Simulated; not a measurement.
# Charge state −1 of V_F in BaLiF3 (Pm-3m)

Aim: the structure, spin and electronic states of V_F in BaLiF3 (Pm-3m) with charge −1. The model is a cell of 80 host atoms with 1 F taken out.

Calculated with an electronic-structure code; plane-wave PAW DFT, LDA; relaxation and single points of a defect supercell at fixed charge in a uniform background.

### 1. Starting point

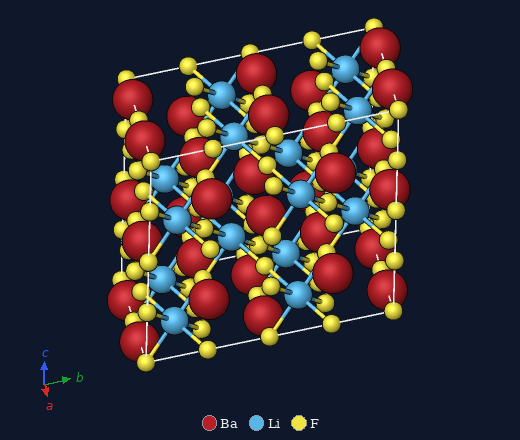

Start, viewed slightly off an axis; barium red, lithium blue, fluorine yellow. Some periodic images of atoms are drawn too.

The cell holds 79 atoms: 16 Ba, 16 Li and 47 F. Its edges and angles: a = 10.997 Å, b = 10.997 Å, c = 10.997 Å, α = 60.0°, β = 60.0°, γ = 60.0°. It derives from BaLiF3 (space group Pm-3m). Nearest the centre at fractional (0.500, 0.250, 0.750): Li53 at 1.94 Å, Li14 at 1.94 Å, F57 at 2.75 Å, F59 at 2.75 Å, Ba52 at 2.75 Å, F56 at 2.75 Å, Ba70 at 2.75 Å, F58 at 2.75 Å. The cell carries charge −1.

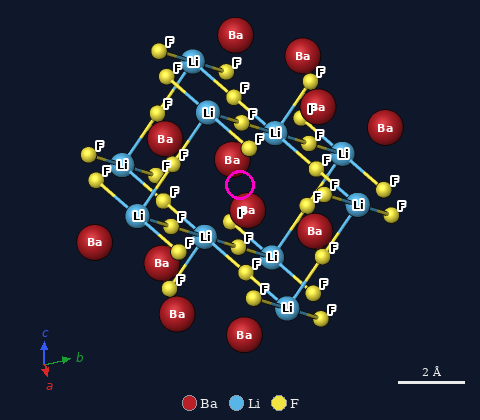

The atoms within 5 Å of the centre. A ring marks the centre wherever it is empty.

Coordinates:

```xyz
79
Lattice="0.0000 7.7760 7.7760 7.7760 0.0000 7.7760 7.7760 7.7760 0.0000" Properties=species:S:1:pos:R:3 pbc="T T T"
Ba    0.0000    0.0000    0.0000
Ba    3.8880    3.8880    3.8880
Li    1.9440    1.9440    1.9440
Li    5.8320    5.8320    5.8320
F     3.8880    1.9440    1.9440
F     0.0000    1.9440    1.9440
F     1.9440    1.9440    0.0000
F     1.9440    1.9440    3.8880
F     1.9440    0.0000    1.9440
F     1.9440    3.8880    1.9440
Ba    3.8880    3.8880    0.0000
Ba    7.7760    7.7760    3.8880
Li    5.8320    5.8320    1.9440
Li    9.7200    9.7200    5.8320
F     7.7760    5.8320    1.9440
F     3.8880    5.8320    1.9440
F     5.8320    5.8320    0.0000
F     5.8320    5.8320    3.8880
F     5.8320    3.8880    1.9440
F     5.8320    7.7760    1.9440
Ba    3.8880    0.0000    3.8880
Ba    7.7760    3.8880    7.7760
Li    5.8320    1.9440    5.8320
Li    9.7200    5.8320    9.7200
F     7.7760    1.9440    5.8320
F     3.8880    1.9440    5.8320
F     5.8320    1.9440    3.8880
F     5.8320    1.9440    7.7760
F     5.8320    0.0000    5.8320
F     5.8320    3.8880    5.8320
Ba    7.7760    3.8880    3.8880
Ba   11.6640    7.7760    7.7760
Li    9.7200    5.8320    5.8320
Li   13.6080    9.7200    9.7200
F    11.6640    5.8320    5.8320
F     7.7760    5.8320    5.8320
F     9.7200    5.8320    3.8880
F     9.7200    5.8320    7.7760
F     9.7200    3.8880    5.8320
F     9.7200    7.7760    5.8320
Ba    0.0000    3.8880    3.8880
Ba    3.8880    7.7760    7.7760
Li    1.9440    5.8320    5.8320
Li    5.8320    9.7200    9.7200
F     3.8880    5.8320    5.8320
F     0.0000    5.8320    5.8320
F     1.9440    5.8320    3.8880
F     1.9440    5.8320    7.7760
F     1.9440    3.8880    5.8320
F     1.9440    7.7760    5.8320
Ba    3.8880    7.7760    3.8880
Ba    7.7760   11.6640    7.7760
Li    5.8320    9.7200    5.8320
Li    9.7200   13.6080    9.7200
F     3.8880    9.7200    5.8320
F     5.8320    9.7200    3.8880
F     5.8320    9.7200    7.7760
F     5.8320    7.7760    5.8320
F     5.8320   11.6640    5.8320
Ba    3.8880    3.8880    7.7760
Ba    7.7760    7.7760   11.6640
Li    5.8320    5.8320    9.7200
Li    9.7200    9.7200   13.6080
F     7.7760    5.8320    9.7200
F     3.8880    5.8320    9.7200
F     5.8320    5.8320    7.7760
F     5.8320    5.8320   11.6640
F     5.8320    3.8880    9.7200
F     5.8320    7.7760    9.7200
Ba    7.7760    7.7760    7.7760
Ba   11.6640   11.6640   11.6640
Li    9.7200    9.7200    9.7200
Li   13.6080   13.6080   13.6080
F    11.6640    9.7200    9.7200
F     7.7760    9.7200    9.7200
F     9.7200    9.7200    7.7760
F     9.7200    9.7200   11.6640
F     9.7200    7.7760    9.7200
F     9.7200   11.6640    9.7200
```

Screening for the image-charge correction: ε∞ = 2.74, ε0 = 12.77, computed on the host (DFPT, LDA).

The cell's shortest repeat is 11.0 Å.

### 2. Geometry, LDA

The atoms start from small random displacements, which break the site symmetry. Forces are taken at one point at (¼, ¼, ¼). The cell holds 1 electron more than the neutral one, with a uniform background that keeps it neutral on the whole.

File qm1.relax/input.yaml:

```yaml
crystal:
  lattice:
    - [0.0, 3.88799161, 3.88799161]
    - [3.88799161, 0.0, 3.88799161]
    - [3.88799161, 3.88799161, 0.0]
  atoms:
    - { symbol: Ba, position: [0.0, 0.0, 0.0] }
    - { symbol: Ba, position: [0.5, 0.5, 0.5] }
    - { symbol: Li, position: [0.25, 0.25, 0.25] }
    - { symbol: Li, position: [0.75, 0.75, 0.75] }
    - { symbol: F, position: [0.0, 0.5, 0.5] }
    - { symbol: F, position: [0.5, 0.0, 0.0] }
    - { symbol: F, position: [0.0, 0.0, 0.5] }
    - { symbol: F, position: [0.5, 0.5, 0.0] }
    - { symbol: F, position: [0.0, 0.5, 0.0] }
    - { symbol: F, position: [0.5, 0.0, 0.5] }
  supercell: [2, 2, 2]
  defects: [{ vacancy: 54 }]
total_charge: -1
basis:
  ecutwfc: 420
  xc_grid: 2
hamiltonian:
  xc: lda
kpoints:
  mp_grid: { grid: [1, 1, 1], shift: [0.25, 0.25, 0.25] }
scf:
  occupations: { method: fixed }
  max_iter: 80
output:
  forces: true
  charged_corrections: { epsilon: 2.74, static_epsilon: 12.77 }
relax:
  f_tol: 0.01
  max_steps: 80
  random_displacement: { seed: 1656 }
checkpoint:
  write: "../qm1.relax.run"
  compress: false
  write_wavefunctions: true
  write_every: 100000
```

The run is started by

```sh
$ dft run input.yaml --threads 4 --pin off --max-ram 6594MiB --backend cpu --events-out ev --progress --plain --runs-dir out
```

Numbers of over 12 decimals in the logs are rounded to 6 here.

Output:

```text
[... repeated set-up lines and file paths are left out, and long positions are rounded to six places ...]
Engine: dft, aarch64-unknown-linux-gnu
Pseudopotentials: kind: paw
Pseudopotential: Ba, paw, valence charge 10, recommended cutoff 420 eV (normal), Ba.paw
Pseudopotential: Li, paw, valence charge 3, recommended cutoff 420 eV (normal), Li.paw
Pseudopotential: F, paw, valence charge 7, recommended cutoff 420 eV (normal), F.paw
Functional definition: SPW92
  exchange = slater_x
  correlation = pw_c
Crystal: 79 atoms, lattice volume = 940.364 Å³
Basis set: ecut = 420 eV, 18421 PW (Γ), exchange–correlation on 150×150×150 points (8 copies of the dense FFT grid, shifted against one another)
Bands: 348, of which v1, the nominal top of the filled ones, is band 269 counted from 1 (268 counted from 0)
Symmetry: 1 space group operations
k-points: 1
Non-local potential: Ba, projectors of the file, l = 0: 3, l = 1: 2, l = 2: 2, l = 3: 2
Non-local potential: Li, projectors of the file, l = 0: 3, l = 1: 2, l = 2: 1
Non-local potential: F, projectors of the file, l = 0: 2, l = 1: 2, l = 2: 1
PAW form: soft (Blöchl's): semilocal exchange-correlation on the pseudo side does not see the compensation charge
PAW frozen core: Ba, regenerated for the run's functional, and the local potential with it (the file was generated under x = pbe(κ = 0.804, μ = 0.219515), c = pbe(β = 0.066725))
PAW frozen core: F, regenerated for the run's functional, and the local potential with it (the file was generated under x = pbe(κ = 0.804, μ = 0.219515), c = pbe(β = 0.066725))
PAW one-centre angular grid: Ba, 194 points (default); XC on 64 Gauss nodes
PAW one-centre angular grid: Li, 110 points (default); XC on 64 Gauss nodes
PAW one-centre angular grid: F, 110 points (default); XC on 64 Gauss nodes
Initial density: superposition of atomic densities (neutral atoms scaled as one to the charged cell's electrons: chi_scale 0, normalization atom), corrected by the library's trained network
Initial wavefunctions: pseudopotential atomic-orbital guess
Functional: x = slater, c = lda
SCF iter   1: F=—  HF=-133146.784470 eV  |F-HF|=—  |Δ(HF+E_count)|=         —  Δρ=2.88e-2  dr2=9.96e0  ethr=1.77e-3  ⟨swp⟩=6.0  Hψ=1017  notcnv=0  defer=77
preconditioner: auto → Resta (q_TF=auto, 2.486 Å⁻¹)  ε∞=3.6  [insulator: Δε(μ)=1.673 eV  Ē_g=16.363 eV  n_scr=258 (ndim 8)  ℏωp=26.4 eV  f_vac=0.000  ε∞_Penn≈3.6]
SCF iter   2: F=—  HF=-133144.253364 eV  |F-HF|=—  |Δ(HF+E_count)|=    2.53e0  Δρ=8.97e-3  dr2=1.58e0  ethr=1.77e-3  ⟨swp⟩=4.0  Hψ=508  notcnv=0  defer=77
SCF iter   3: F=—  HF=-133143.896198 eV  |F-HF|=—  |Δ(HF+E_count)|=   3.57e-1  Δρ=3.15e-3  dr2=1.25e-1  ethr=2.93e-4  ⟨swp⟩=4.0  Hψ=365  notcnv=0  defer=77
SCF iter   4: F=—  HF=-133143.865004 eV  |F-HF|=—  |Δ(HF+E_count)|=   3.12e-2  Δρ=1.33e-3  dr2=3.72e-2  ethr=2.32e-5  ⟨swp⟩=4.0  Hψ=537  notcnv=0  defer=77
SCF iter   5: F=—  HF=-133143.868313 eV  |F-HF|=—  |Δ(HF+E_count)|=   3.31e-3  Δρ=1.17e-3  dr2=6.84e-2  ethr=6.92e-6  ⟨swp⟩=4.0  Hψ=516  notcnv=0  defer=77
SCF iter   6: F=—  HF=-133143.861513 eV  |F-HF|=—  |Δ(HF+E_count)|=   6.80e-3  Δρ=6.49e-4  dr2=2.29e-2  ethr=6.92e-6  ⟨swp⟩=3.0  Hψ=278  notcnv=0  defer=77
SCF iter   7: F=—  HF=-133143.858429 eV  |F-HF|=—  |Δ(HF+E_count)|=   3.08e-3  Δρ=2.11e-4  dr2=7.50e-4  ethr=4.26e-6  ⟨swp⟩=3.0  Hψ=278  notcnv=0  defer=77
SCF iter   8: F=—  HF=-133143.859482 eV  |F-HF|=—  |Δ(HF+E_count)|=   1.05e-3  Δρ=2.62e-5  dr2=2.10e-5  ethr=1.39e-7  ⟨swp⟩=3.0  Hψ=618  notcnv=0  defer=77
SCF iter   9: F=-133143.859477 eV  HF=-133143.859478 eV  |F-HF|=7.09e-7  |Δ(HF+E_count)|=   3.73e-6  Δρ=8.04e-6  dr2=9.81e-7  ethr=4.65e-10  ⟨swp⟩=5.0  Hψ=1434  notcnv=0
SCF 1 converged in 9 iterations: F = -133143.859477 eV  dr2 = 9.81e-7
  greatest PAW one-centre occupation: 1.000 electrons in one spin orbital (limit 2), on the Li atom at site 2 (counted from 0), in its partial waves of l = 0
relax step   1: F+E_penalty+E_count = -133143.85947726 eV  Δ(F+E_penalty+E_count) = +0.000e0 eV  max|allowed force component| = 5.915e-1 eV/Å  Δτ_max = 0.0000 Å  (9 SCF iters, dr2 threshold 2.50e-6 eV, accepted)
[... the SCF cycles and remarks between the steps are left out from here to the last step ...]
relax step   2: F+E_penalty+E_count = -133143.99916330 eV  Δ(F+E_penalty+E_count) = -1.397e-1 eV  max|allowed force component| = 1.139e0 eV/Å  Δτ_max = 0.1965 Å  (8 SCF iters, dr2 threshold 2.19e-5 eV, accepted)
relax step   3: F+E_penalty+E_count = -133144.95372653 eV  Δ(F+E_penalty+E_count) = -9.546e-1 eV  max|allowed force component| = 9.568e-2 eV/Å  Δτ_max = 0.1410 Å  (7 SCF iters, dr2 threshold 8.10e-5 eV, accepted)
relax step   4: F+E_penalty+E_count = -133144.96436200 eV  Δ(F+E_penalty+E_count) = -1.064e-2 eV  max|allowed force component| = 3.412e-2 eV/Å  Δτ_max = 0.0292 Å  (7 SCF iters, dr2 threshold 5.72e-7 eV, accepted)
relax step   5: F+E_penalty+E_count = -133144.96596811 eV  Δ(F+E_penalty+E_count) = -1.606e-3 eV  max|allowed force component| = 1.063e-2 eV/Å  Δτ_max = 0.0111 Å  (6 SCF iters, accepted)
SCF iter   1: F=—  HF=-133144.964949 eV  |F-HF|=—  |Δ(HF+E_count)|=         —  Δρ=1.67e-4  dr2=1.79e-4  ethr=5.43e-7  ⟨swp⟩=5.0  Hψ=703  notcnv=0  defer=77
SCF iter   2: F=—  HF=-133144.964918 eV  |F-HF|=—  |Δ(HF+E_count)|=   3.13e-5  Δρ=8.25e-5  dr2=3.89e-5  ethr=3.33e-8  ⟨swp⟩=3.0  Hψ=614  notcnv=0  defer=72
SCF iter   3: F=—  HF=-133144.966089 eV  |F-HF|=—  |Δ(HF+E_count)|=   1.17e-3  Δρ=2.44e-5  dr2=4.04e-6  ethr=7.23e-9  ⟨swp⟩=2.0  Hψ=537  notcnv=0  defer=72
SCF iter   4: F=—  HF=-133144.966088 eV  |F-HF|=—  |Δ(HF+E_count)|=   9.23e-7  Δρ=7.34e-6  dr2=3.61e-7  ethr=7.52e-10  ⟨swp⟩=2.0  Hψ=511  notcnv=0  defer=72
SCF iter   5: F=-133144.966088 eV  HF=-133144.966088 eV  |F-HF|=2.41e-8  |Δ(HF+E_count)|=   7.34e-8  Δρ=1.89e-6  dr2=4.37e-8  ethr=1.86e-11  ⟨swp⟩=5.0  Hψ=1167  notcnv=0
SCF 6 converged in 5 iterations: F = -133144.966088 eV  dr2 = 4.37e-8
relax step   6: F+E_penalty+E_count = -133144.96608805 eV  Δ(F+E_penalty+E_count) = -1.199e-4 eV  max|allowed force component| = 2.662e-3 eV/Å  Δτ_max = 0.0030 Å  (5 SCF iters, accepted)
NSCF: frozen V_eff on 1 k-points
the band table was solved once a step of the walk had ended and its energy, with any forces and stress, was formed, with the checks that follow a solve (1537 applications of the Hamiltonian). They found nothing against the state; [...]
SCF converged after 5 iterations
Free energy (F): -133144.966088 eV
Harris-Foulkes:  -133144.966088 eV  (|F-HF|=2.41e-8)
Internal energy: -133144.966088 eV  (E = F + TS)
E sigma→0 (E₀):  -133144.966088 eV
Fermi energy:    11.629786 eV
--- Per-component energies (eV) ---
  E_band       = -2076.593242
  E_kinetic    = 12815.400109
  E_local      = -29316.418836  (includes V_loc(G=0)·N_el)
  E_nonlocal   = 4001.060992
  E_hartree    = 10813.005989
  E_xc         = -6584.554759
  E_vxc        = -7242.850611  (∫ρ·V_xc dr)
  E_paw        = -90039.232488  (= ΣΔE_a)
  E_vpaw       = -3959.895012  (= ΣTr[D̂ρ^β])
  E_aug_tail   = 0.094984  (compensation charges beyond the density's cutoff)
  E_ewald      = -34844.165159
  E_core_change = 9.843080  (= ΣΔE_core)
  E_smearing   = -0.000000  (= −TS)
  E_closure    = 0.000000  (closes the sum)
  E_deformation_potential = -19.234537  (in the stress; not in F)
  Σ components = -133144.966088   (vs F -133144.966088, Δ=0.00e0)
--- Forces (eV/Å), atoms counted from 1 ---
  atom   1  Ba    -0.00034572    -0.00089244     0.00169729
  atom   2  Ba     0.00025396     0.00033051     0.00004057
  [... 9 atoms left out ...]
  atom  12  Ba    -0.00056193    -0.00127430    -0.00177297
  [... 1 atom left out ...]
  atom  14  Li     0.00003981    -0.00003343     0.00010264
  [... 37 atoms left out ...]
  atom  52  Ba     0.00038486     0.00224036     0.00218866
  atom  53  Li     0.00017072    -0.00015259     0.00000932
  [... 2 atoms left out ...]
  atom  56  F     -0.00045989     0.00169326     0.00083942
  atom  57  F     -0.00022588    -0.00158109    -0.00084229
  atom  58  F     -0.00054148     0.00065814     0.00119399
  atom  59  F     -0.00038162    -0.00077368    -0.00197286
  [... 10 atoms left out ...]
  atom  70  Ba     0.00007393     0.00176790    -0.00184247
  [... 5 atoms left out ...]
  atom  76  F      0.00010944    -0.00080777    -0.00087924
  [... 3 atoms left out ...]
  max |Σ_I F_I| component: 2.30e-5 eV/Å
--- Charged-cell corrections in eV (Makov–Payne, q = -1.000 e, ε = 12.770) ---
  F (periodic)     = -133144.966088  (uncorrected; the corrections below are reported, never added to it)
  E_corr1          = +0.166216  (monopole, q²α_M/2εL)
  F Makov-Payne    = -133144.799872  (F + E_corr1; no measured alignment; for a localised charge, not one spread in a band: unchecked)
  no potential alignment in this run, which stands beside a crystal: run the host's input off dft write-host-input, and read the two finished runs by dft place-levels (neither reads a slab, a wire or a sheet, whose cell leaves a vacuum)
--- Band table (eV) ---
  k-point 0: bands = ["-34.2408", "-34.2405", "-34.2397", "-34.2396", [... 340 left out ...] "16.8009", "16.9066", "16.9125", "16.9296"]
--- Relaxed structure (6 steps of the walk, 6 accepted, 0 SCFs on fresh bases) ---
  F+E_penalty+E_count = -133144.96608805 eV   max|allowed force component| = 2.662e-3 eV/Å
  atoms:
    - { symbol: Ba, position: [0.000392, 0.001123, -0.001434] }
    - { symbol: Ba, position: [0.251022, 0.248748, 0.249644] }
    [... 9 atoms left out ...]
    - { symbol: Ba, position: [0.254537, 0.249444, 0.750386] }
    [... 1 atom left out ...]
    - { symbol: Li, position: [0.376323, 0.373490, 0.874452] }
    [... 37 atoms left out ...]
    - { symbol: Ba, position: [0.746247, 0.249292, 0.750254] }
    - { symbol: Li, position: [0.624479, 0.125234, 0.626201] }
    [... 2 atoms left out ...]
    - { symbol: F, position: [0.502691, -0.003717, 0.747709] }
    - { symbol: F, position: [0.753715, 0.246815, 0.497118] }
    - { symbol: F, position: [0.502698, 0.246761, 0.497239] }
    - { symbol: F, position: [0.753714, -0.003832, 0.747768] }
    [... 10 atoms left out ...]
    - { symbol: Ba, position: [0.500401, 0.495417, 0.504271] }
    [... 5 atoms left out ...]
    - { symbol: F, position: [0.498106, 0.502456, 0.752932] }
    [... 3 atoms left out ...]
```

Run time: 1.9 min. Hardware: 4 threads of Arm Neoverse V1, shared host; peak memory 2 GiB; 7 min of CPU time.

The steps of the relaxation:

```csv
step,energy less that of the first step (eV),largest force component (eV/Å)
1,0.0000,0.5915
2,-0.1397,1.1386
3,-1.0942,0.0957
4,-1.1049,0.0341
5,-1.1065,0.0106
6,-1.1066,0.0027
```

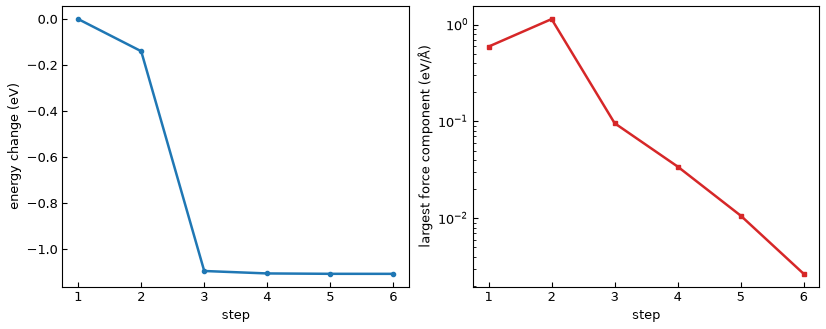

Energy and largest force along the relaxation.

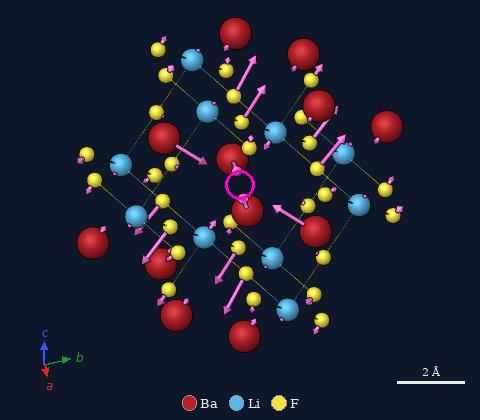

Displacements in the relaxation from the typed sites near the centre, exaggerated, the mean shift taken out; the longest in the cell stands for 0.05 Å. A ring marks the centre wherever it is empty.

The atoms that moved most (Å, from the sites as typed, ahead of the random displacement, the mean shift of all atoms taken out):

```csv
atom,dx,dy,dz,length
Ba52,-0.001,-0.033,-0.033,0.046
Ba12,0.001,0.033,0.033,0.046
F57,-0.045,0.001,0.006,0.045
F59,-0.045,0.006,0.001,0.045
F8,0.045,-0.001,-0.006,0.045
F40,0.045,-0.006,-0.001,0.045
F49,0.045,0.006,0.002,0.045
F76,0.044,0.002,0.006,0.045
```

The largest force component ends at 0.0027 eV/Å, within the tolerance of 0.01 eV/Å. The energy fell by 1.11 eV, counted from the randomly displaced start.

The atoms nearest to the centre after the run:

```csv
atom,distance (Å)
Li14,1.928
Li53,1.933
Ba12,2.700
Ba70,2.701
Ba52,2.705
Ba41,2.711
F40,2.779
F76,2.782
F58,2.783
F8,2.785
F57,2.786
F49,2.787
F56,2.788
F59,2.791
```

(Part 1 of 2 ends here.)

[Logs are printed without paths, hosts, clocks, repeated set-up lines and the standing remarks that a program may print on its own settings, such as how far it seeks lower states.]

[Hosts, paths, dates, database ids (printed as entryN), source tags and the programs' standing remarks are cut or masked in the printed files.]

[A defect's name tells the site on which it was built; relaxed atoms can leave that site.]

[For some hosts the program warned that the k-mesh of the response run may be too coarse for force constants and the static dielectric constant; such warnings are not shown here.]
